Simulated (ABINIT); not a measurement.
# Infrared spectrum of LiCl from first principles

LiCl, cubic, space group Fm3̄m (No. 225), a = 4.964 Å. Zone-centre modes computed with LDA in ABINIT (a plane-wave cutoff of 898 eV and 6 × 6 × 6 k-points), at the computed lattice constants. Each line is drawn with a width of 12 cm⁻¹, chosen for the plot; the lines are those of transverse modes, and the longitudinal ones of polar modes lie higher.

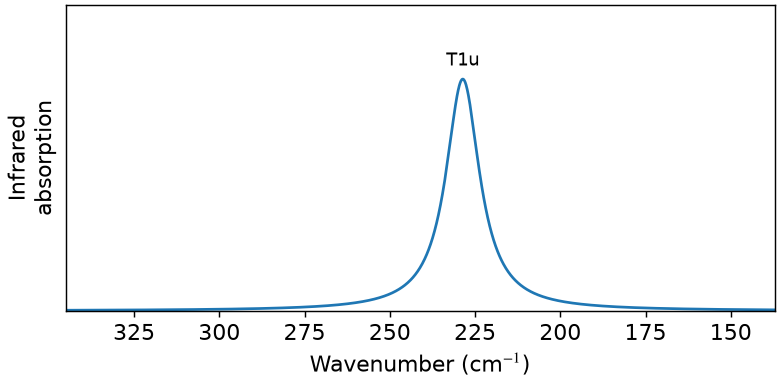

With two atoms in the primitive cell there are 3 optical modes. The two transverse ones lie at 228.6 cm⁻¹; the longitudinal one is lifted by its electric field. No mode appears in both spectra, as must be in a crystal with inversion symmetry. The vibrations raise the dielectric constant from 3.19 (electrons alone) to 10.40. By the Lyddane–Sachs–Teller relation the longitudinal partner of the single infrared mode then lies at 413 cm⁻¹.

Wall times in the study that this comes from, which may hold more runs than are used here (ABINIT, LDA, LiCl, 2 atoms, k-mesh 6×6×6, cutoff 33 Ha), on shared hosts:

| run | hardware | wall time |
| --- | --- | --- |
| single point | 2 MPI ranks of Arm Neoverse N1 | 9.1 s |
| zone-centre linear response | 2 MPI ranks of Arm Neoverse N1 | 13 min |
| zone-centre analysis | 1 thread of Arm Neoverse N1 | 1.5 s |

Each time is that of one step. Some steps read the files of earlier runs, which need not all be listed here.
